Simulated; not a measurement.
# Na: energies, forces and stress near the listed structure

A set of self-consistent runs on Na under random distortions, further strains and shifts, swapped elements, other functionals, to map its energy surface near the listed cell.

Method: DFT PBE, scalar-relativistic, plane waves, PAW.

### 1 The structure to begin with

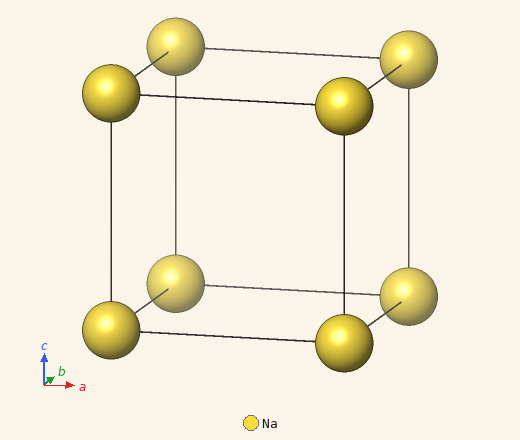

The starting structure, seen slightly off an axis (sodium yellow). Atoms on the faces are drawn again on the opposite ones.

Structure file:

```
Na
1.0
     7.02334    0.00000    0.00000
     0.00000    7.02334    0.00000
     0.00000    0.00000    7.02334
Na
1
Direct
  0.00000 0.00000 0.00000
```

The structure comes from the Materials Project (structure only).

### 2 A distortion of lower symmetry

Against the listed cell: strain xx, yy, zz, yz, xz, xy = -0.4, -0.4, -0.4, -1.0, +1.0, -1.0 %.

The input, input.yaml:

```yaml
crystal:
  lattice:
    - [6.9947578569, -0.0702334286, 0.0702334286]
    - [-0.0702334286, 6.9947578569, -0.0702334286]
    - [0.0702334286, -0.0702334286, 6.9947578569]
  atoms:
    - { symbol: Na, position: [0.0, 0.0, 0.0] }
basis:
  ecutwfc: 420
kpoints:
  mp_grid: { grid: [6, 6, 6] }
hamiltonian:
  xc: pbe
scf:
  occupations: { method: gaussian, width: 0.1 }
output:
  forces: true
  stress: true
  eigenvalues: true
```

The run is started by

```sh
> dft run input.yaml --threads 1 --pin off --max-ram 1331MiB --backend cpu --events-out ev --progress --plain --runs-dir out
```

The program printed, cut to the lines that bear on the results:

```text
Warning: RAYON_NUM_THREADS=1 ignored (pool sized by the plan → 1); use --threads N
[...]
Pseudopotentials: kind: paw
Pseudopotential: Na, paw, valence charge 9, recommended cutoff 420 eV (normal), Na.paw
Functional definition: PBE
[...]
Crystal: 1 atoms, lattice volume = 342.127 Å³
Basis set: ecut = 420 eV, 6715 PW (Γ), exchange–correlation on 96×96×96 points (8 copies of the dense FFT grid, shifted against one another)
Bands: 9, of which v1, the nominal top of the filled ones, is band 5 counted from 1 (4 counted from 0)
Symmetry: 12 space group operations
Space group: R-3m (ITA 166), of the structure as read, at distance tolerance 7.0e-5 Å
k-points: 32 of 216
[...]
SCF iter   1: F=—  HF=-1485.277550 eV  |F-HF|=—  |Δ(HF+E_count)|=         —  Δρ=2.75e-4  dr2=1.45e-3  ethr=1.77e-3  ⟨swp⟩=5.0  Hψ=1922  notcnv=0
[...]
SCF iter   6: F=-1485.278457 eV  HF=-1485.278457 eV  |F-HF|=5.39e-8  |Δ(HF+E_count)|=   5.07e-6  Δρ=2.69e-6  dr2=1.66e-8  ethr=1.11e-9  ⟨swp⟩=4.0  Hψ=1595  notcnv=0
[...]
SCF converged after 6 iterations
Free energy (F): -1485.278457 eV
[...]
E sigma→0 (E₀):  -1485.268033 eV
Entropy (-TS):   -0.020849 eV (-20.849 meV/atom)
Fermi energy:    -2.181936 eV
[...]
--- Forces (eV/Å), atoms counted from 1 ---
  atom   1  Na    -0.00000000     0.00000000     0.00000000
[...]
--- Stress (GPa, compression-positive) ---
       -0.124921       0.002051      -0.002051
        0.002051      -0.124921       0.002051
       -0.002051       0.002051      -0.124921
  P = ⅓ Tr σ = -0.1249 GPa (-1.249 kbar)
--- Band table (eV; the first three rows and the last of 32) ---
  k-point 0: bands = ["-56.3300", "-28.2471", "-28.2471", "-28.2470", "-2.5672", "0.5745", "0.5745", "0.5993", "0.9198"]
[...]
```

Wall time 8.1 s (1 thread of an x86-64 CPU, shared host); peak memory 0.48 GiB.

### 3 Random moves and strain, cell strained

The change: strain xx, yy, zz, yz, xz, xy = -2.7, -3.4, +1.5, -1.4, -0.7, +0.0 %.

The input, input.yaml:

```yaml
crystal:
  lattice:
    - [6.8363112419, -0.0016153689, -0.0497955009]
    - [-0.0016153689, 6.7856729398, -0.1017682381]
    - [-0.0497955009, -0.1017682381, 7.1270776364]
  atoms:
    - { symbol: Na, position: [0.0, 0.0, 0.0] }
basis:
  ecutwfc: 420
kpoints:
  mp_grid: { grid: [6, 6, 6] }
hamiltonian:
  xc: pbe
scf:
  occupations: { method: gaussian, width: 0.1 }
output:
  forces: true
  stress: true
  eigenvalues: true
  populations: true
```

The run is started by

```sh
> dft run input.yaml --threads 1 --pin off --max-ram 1331MiB --backend cpu --events-out ev --progress --plain --runs-dir out
```

The program printed, cut to the lines that bear on the results:

```text
Warning: RAYON_NUM_THREADS=1 ignored (pool sized by the plan → 1); use --threads N
[...]
[... 3 set-up lines as earlier in the session ...]
[...]
Crystal: 1 atoms, lattice volume = 330.530 Å³
Basis set: ecut = 420 eV, 6469 PW (Γ), exchange–correlation on 96×96×96 points (8 copies of the dense FFT grid, shifted against one another)
Bands: 9, of which v1, the nominal top of the filled ones, is band 5 counted from 1 (4 counted from 0)
Symmetry: 2 space group operations
Space group: P-1 (ITA 2), of the structure as read, at distance tolerance 6.9e-5 Å
k-points: 112 of 216
[...]
SCF iter   1: F=—  HF=-1485.288698 eV  |F-HF|=—  |Δ(HF+E_count)|=         —  Δρ=3.15e-4  dr2=1.85e-3  ethr=1.77e-3  ⟨swp⟩=4.9  Hψ=6734  notcnv=0
[...]
SCF iter   6: F=-1485.289942 eV  HF=-1485.289942 eV  |F-HF|=6.47e-8  |Δ(HF+E_count)|=   4.89e-6  Δρ=3.91e-6  dr2=5.17e-8  ethr=1.11e-9  ⟨swp⟩=4.8  Hψ=5753  notcnv=0
[...]
SCF converged after 6 iterations
Free energy (F): -1485.289942 eV
[...]
E sigma→0 (E₀):  -1485.280218 eV
Entropy (-TS):   -0.019448 eV (-19.448 meV/atom)
Fermi energy:    -2.164784 eV
[...]
--- Forces (eV/Å), atoms counted from 1 ---
  atom   1  Na     0.00000000     0.00000000     0.00000000
[...]
--- Stress (GPa, compression-positive) ---
       -0.151554       0.000064       0.001489
        0.000064      -0.164618       0.003180
        0.001489       0.003180      -0.097577
  P = ⅓ Tr σ = -0.1379 GPa (-1.379 kbar)
--- Band table (eV; the first three rows and the last of 112) ---
  k-point 0: bands = ["-56.3191", "-28.2373", "-28.2357", "-28.2353", "-2.5743", "0.4973", "0.6874", "0.7253", "0.9647"]
[...]
--- Löwdin populations: 1 site ---
  site symbol       q [e]
     0     Na      8.9843
  spilling = 0.001747 (of n_electrons = 9.000000)
```

Wall time 35 s (1 thread of an x86-64 CPU, shared host); peak memory 0.67 GiB.

Site by site:

```tsv
atom	Löwdin electrons
Na1	8.98
```

### 4 Random moves and strain, cell strained

Against the listed cell: strain xx, yy, zz, yz, xz, xy = -2.8, -2.2, +1.8, +0.0, +3.0, +0.6 %.

The input, input.yaml:

```yaml
crystal:
  lattice:
    - [6.827321363, 0.0450898612, 0.2107002859]
    - [0.0450898612, 6.8707256219, 0.0008428011]
    - [0.2107002859, 0.0008428011, 7.1529235381]
  atoms:
    - { symbol: Na, position: [0.0, 0.0, 0.0] }
basis:
  ecutwfc: 420
kpoints:
  mp_grid: { grid: [6, 6, 6] }
hamiltonian:
  xc: pbe
scf:
  occupations: { method: gaussian, width: 0.1 }
output:
  forces: true
  stress: true
  eigenvalues: true
```

The run is started by

```sh
> dft run input.yaml --threads 1 --pin off --max-ram 1331MiB --backend cpu --events-out ev --progress --plain --runs-dir out
```

The program printed, cut to the lines that bear on the results:

```text
Warning: RAYON_NUM_THREADS=1 ignored (pool sized by the plan → 1); use --threads N
[...]
[... 3 set-up lines as earlier in the session ...]
[...]
Crystal: 1 atoms, lattice volume = 335.214 Å³
Basis set: ecut = 420 eV, 6561 PW (Γ), exchange–correlation on 96×96×96 points (8 copies of the dense FFT grid, shifted against one another)
Bands: 9, of which v1, the nominal top of the filled ones, is band 5 counted from 1 (4 counted from 0)
[... 2 set-up lines as earlier in the session ...]
k-points: 112 of 216
[...]
SCF iter   1: F=—  HF=-1485.284311 eV  |F-HF|=—  |Δ(HF+E_count)|=         —  Δρ=3.01e-4  dr2=1.71e-3  ethr=1.77e-3  ⟨swp⟩=5.0  Hψ=6728  notcnv=0
[...]
SCF iter   6: F=-1485.285502 eV  HF=-1485.285502 eV  |F-HF|=6.11e-8  |Δ(HF+E_count)|=   4.99e-6  Δρ=3.43e-6  dr2=4.50e-8  ethr=1.11e-9  ⟨swp⟩=4.2  Hψ=5594  notcnv=0
[...]
SCF converged after 6 iterations
Free energy (F): -1485.285502 eV
[...]
E sigma→0 (E₀):  -1485.275517 eV
Entropy (-TS):   -0.019969 eV (-19.969 meV/atom)
Fermi energy:    -2.171545 eV
[...]
--- Forces (eV/Å), atoms counted from 1 ---
  atom   1  Na     0.00000000     0.00000000     0.00000000
[...]
--- Stress (GPa, compression-positive) ---
       -0.156684      -0.001542      -0.006298
       -0.001542      -0.146211      -0.000024
       -0.006298      -0.000024      -0.095157
  P = ⅓ Tr σ = -0.1327 GPa (-1.327 kbar)
--- Band table (eV; the first three rows and the last of 112) ---
  k-point 0: bands = ["-56.3235", "-28.2417", "-28.2401", "-28.2398", "-2.5714", "0.4840", "0.6631", "0.7021", "0.9423"]
[...]
```

Run time: 25 s. Hardware: 1 thread of an x86-64 CPU, shared host; peak memory 0.69 GiB.

### 5 One element swapped, cell strained: Na → Li, first probe

The change: Li takes all sites of Na, and lengths are scaled by 0.863 as a first guess of the size; strain xx, yy, zz, yz, xz, xy = +1.2, +1.2, +1.2, +0.0, +0.0, +0.0 %.

The input, input.yaml:

```yaml
crystal:
  lattice:
    - [6.1332128498, 0.0, 0.0]
    - [0.0, 6.1332128498, 0.0]
    - [0.0, 0.0, 6.1332128498]
  atoms:
    - { symbol: Li, position: [0.0, 0.0, 0.0] }
basis:
  ecutwfc: 420
kpoints:
  mp_grid: { grid: [4, 4, 4] }
hamiltonian:
  xc: pbe
scf:
  occupations: { method: gaussian, width: 0.1 }
output:
  forces: true
  stress: true
  eigenvalues: true
```

The run is started by

```sh
> dft run input.yaml --threads 1 --pin off --max-ram 1331MiB --backend cpu --events-out ev --progress --plain --runs-dir out
```

The program printed, cut to the lines that bear on the results:

```text
Warning: RAYON_NUM_THREADS=1 ignored (pool sized by the plan → 1); use --threads N
[...]
[... 1 set-up line as earlier in the session ...]
Pseudopotential: Li, paw, valence charge 3, recommended cutoff 420 eV (normal), Li.paw
[... 1 set-up line as earlier in the session ...]
[...]
Crystal: 1 atoms, lattice volume = 230.709 Å³
Basis set: ecut = 420 eV, 4553 PW (Γ), exchange–correlation on 90×90×90 points (8 copies of the dense FFT grid, shifted against one another)
Bands: 6, of which v1, the nominal top of the filled ones, is band 2 counted from 1 (1 counted from 0)
Symmetry: 48 space group operations
Space group: Pm-3m (ITA 221), of the structure as read, at distance tolerance 6.1e-5 Å
k-points: 10 of 64
[...]
SCF iter   1: F=—  HF=-203.056960 eV  |F-HF|=—  |Δ(HF+E_count)|=         —  Δρ=7.41e-4  dr2=6.44e-3  ethr=1.77e-3  ⟨swp⟩=4.5  Hψ=506  notcnv=0
[...]
SCF iter   6: F=-203.060979 eV  HF=-203.060979 eV  |F-HF|=2.89e-8  |Δ(HF+E_count)|=   8.38e-7  Δρ=5.64e-7  dr2=1.73e-9  ethr=3.05e-9  ⟨swp⟩=2.7  Hψ=254  notcnv=0
[...]
SCF converged after 6 iterations
Free energy (F): -203.060979 eV
[...]
E sigma→0 (E₀):  -203.054172 eV
Entropy (-TS):   -0.013613 eV (-13.613 meV/atom)
Fermi energy:    -2.350667 eV
[...]
--- Forces (eV/Å), atoms counted from 1 ---
  atom   1  Li     0.00000000     0.00000000    -0.00000000
[...]
--- Stress (GPa, compression-positive) ---
       -0.308068       0.000000      -0.000000
        0.000000      -0.308068       0.000000
       -0.000000       0.000000      -0.308068
  P = ⅓ Tr σ = -0.3081 GPa (-3.081 kbar)
--- Band table (eV; the first three rows and the last of 10) ---
  k-point 0: bands = ["-51.6250", "-2.9637", "0.2296", "0.2296", "0.2296", "1.3221"]
[...]
```

It took 2.5 s on 1 thread of an x86-64 CPU, shared host; peak memory 0.34 GiB.

### 6 One element swapped, cell strained: Na → Li

Edit input.yaml of step 5 so:

```diff
@@ -10,3 +10,3 @@
 kpoints:
-  mp_grid: { grid: [4, 4, 4] }
+  mp_grid: { grid: [8, 8, 8] }
 hamiltonian:
@@ -19 +19,2 @@
   eigenvalues: true
+  populations: true
```

The run is started by

```sh
> dft run input.yaml --threads 1 --pin off --max-ram 1331MiB --backend cpu --events-out ev --progress --plain --runs-dir out
```

The program printed, cut to the lines that bear on the results:

```text
Warning: RAYON_NUM_THREADS=1 ignored (pool sized by the plan → 1); use --threads N
[...]
[... 3 set-up lines as earlier in the session ...]
[...]
Crystal: 1 atoms, lattice volume = 230.709 Å³
Basis set: ecut = 420 eV, 4553 PW (Γ), exchange–correlation on 90×90×90 points (8 copies of the dense FFT grid, shifted against one another)
Bands: 6, of which v1, the nominal top of the filled ones, is band 2 counted from 1 (1 counted from 0)
[... 2 set-up lines as earlier in the session ...]
k-points: 35 of 512
[...]
SCF iter   1: F=—  HF=-203.054722 eV  |F-HF|=—  |Δ(HF+E_count)|=         —  Δρ=7.18e-4  dr2=5.99e-3  ethr=1.77e-3  ⟨swp⟩=4.5  Hψ=1758  notcnv=0
[...]
SCF iter   6: F=-203.058588 eV  HF=-203.058588 eV  |F-HF|=2.73e-8  |Δ(HF+E_count)|=   8.56e-7  Δρ=5.67e-7  dr2=1.66e-9  ethr=2.72e-9  ⟨swp⟩=2.5  Hψ=876  notcnv=0
[...]
SCF converged after 6 iterations
Free energy (F): -203.058588 eV
[...]
E sigma→0 (E₀):  -203.051937 eV
Entropy (-TS):   -0.013303 eV (-13.303 meV/atom)
Fermi energy:    -2.349540 eV
[...]
--- Forces (eV/Å), atoms counted from 1 ---
  atom   1  Li     0.00000000     0.00000000     0.00000000
[...]
--- Stress (GPa, compression-positive) ---
       -0.300949      -0.000000       0.000000
        0.000000      -0.300949       0.000000
        0.000000       0.000000      -0.300949
  P = ⅓ Tr σ = -0.3009 GPa (-3.009 kbar)
--- Band table (eV; the first three rows and the last of 35) ---
  k-point 0: bands = ["-51.6109", "-2.9597", "0.2327", "0.2327", "0.2327", "1.3383"]
[...]
--- Löwdin populations: 1 site ---
  site symbol       q [e]
     0     Li      2.9754
  spilling = 0.008204 (of n_electrons = 3.000000)
```

Wall time 7.2 s (1 thread of an x86-64 CPU, shared host); peak memory 0.39 GiB.

By site:

```tsv
atom	Löwdin electrons
Li1	2.98
```

[end of part 1 of 2]
